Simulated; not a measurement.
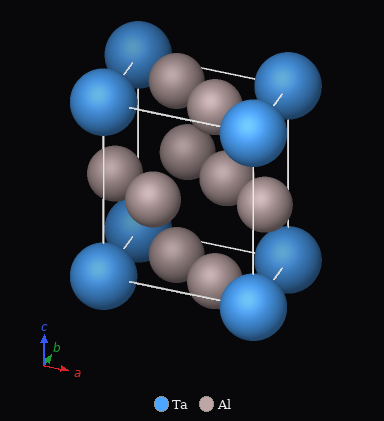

View slightly off an axis, drawn as a spheres-only model. The edges of the conventional unit cell are marked. Cell: a = 4.99 Å, b = 4.99 Å, c = 4.57 Å, α = 90.00°, β = 90.00°, γ = 120.00°.

Origin of the cell: a structure type filled with these elements by a generator (whether the compound takes this form wasn't checked). Earlier steps of the study, as a rule a relaxation of our own, may have changed the cell and positions, so they can lie some per cent off the listed ones. It went into a calculation with the program.

Explain the picture.

The structure is one of TaAl₅. The atoms follow space group P-62m (No. 189); the Bravais lattice is primitive hexagonal. Content of the cell: 1 Ta, 5 Al (Z = 1).

The calculation used an electronic-structure code, DFT PBE, scalar-relativistic, plane waves, PAW, with a basis cut at 420 eV, 12×12×8 k-points, Gaussian smearing of 0.1 eV, no spin polarisation.

What is the band gap, if any?

A metal: bands cross the Fermi level.

State the Bader charges by element.

Ta -0.80 e; Al 0.00 to +0.41 e.

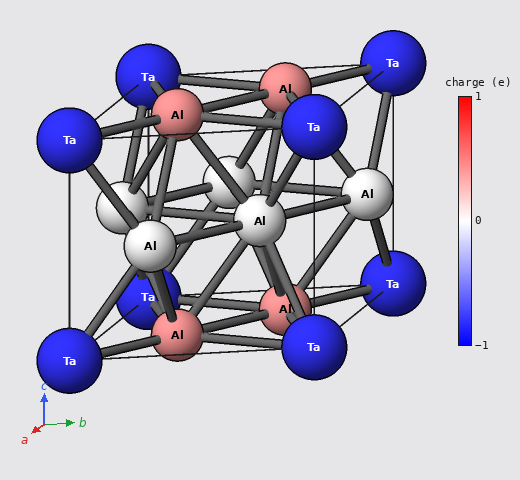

The atoms coloured by those charges. The run's cell of 6 atoms is drawn.

Does this geometry sit at a stationary point of the energy?

Yes. All forces vanish to within 0.01 eV/Å. The pressure is 0.0 GPa, close to zero.

Cost: the PBE single point behind this (6 atoms in its input) needed 4.7 min of wall time on one thread of Intel Xeon at 2.5 GHz (Skylake/Cascade Lake), with a peak memory of 0.58 GiB. Launch command: `dft run input.yaml --threads 1 --pin off --max-ram 2560MiB --backend cpu --events-out ev --progress --plain --runs-dir out`. The host was shared, and the program was a development build.
